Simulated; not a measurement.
# KNiF₃: magnetic order against temperature

KNiF₃, cubic, space group Pm3̄m (No. 221); a = 4.000 Å. Classical Heisenberg spins (768 of them), simulated by Monte Carlo with exchange couplings computed with LDA with a Hubbard term (U − J = 4.8 eV on Ni, a chosen value on which the result depends).

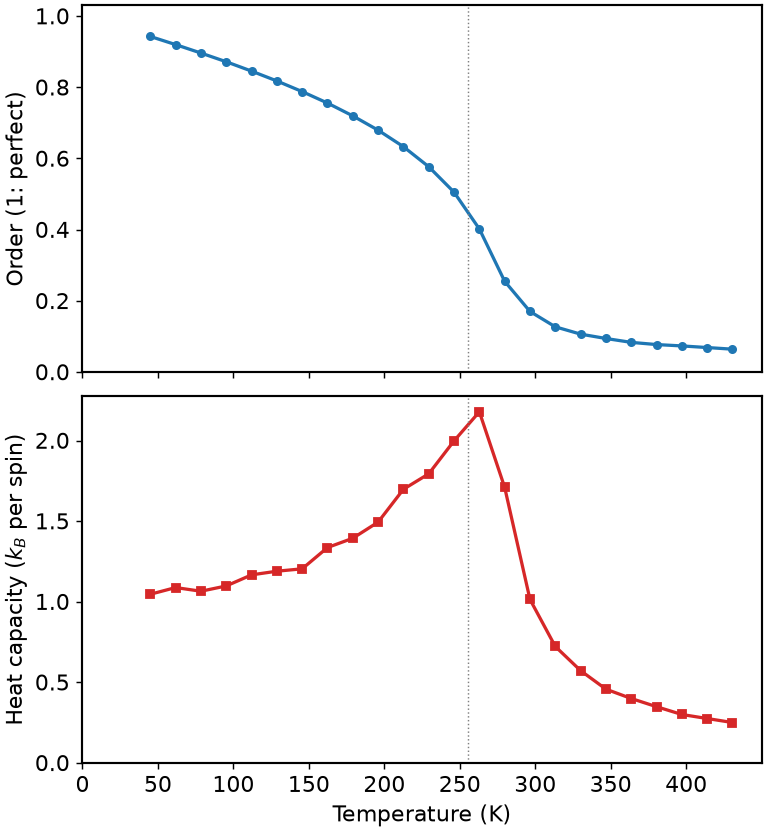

The heat capacity peaks near 256 K, where the antiferromagnetic order breaks down; the grid of temperatures makes this uncertain by some 17 K. Mean-field theory with the same couplings puts the transition at 374 K, about 50 % higher, because it leaves out the fluctuations of neighbouring spins. The measured transition lies at 246 K. Above the peak a little order remains because the simulated piece of crystal is finite, and the scatter of the points is statistical. Towards low temperature the heat capacity tends to one k_B per spin, not to zero: the spins are classical vectors.

The run (SCF, exchange couplings and bands, from a saved state, LDA+U, spin-polarised, KNiF3, 10 atoms, k-mesh 4×8×8, cutoff 420 eV) took 3 min on 4 threads of Arm Neoverse V2, shared host. The earlier runs whose files it reads are not counted.
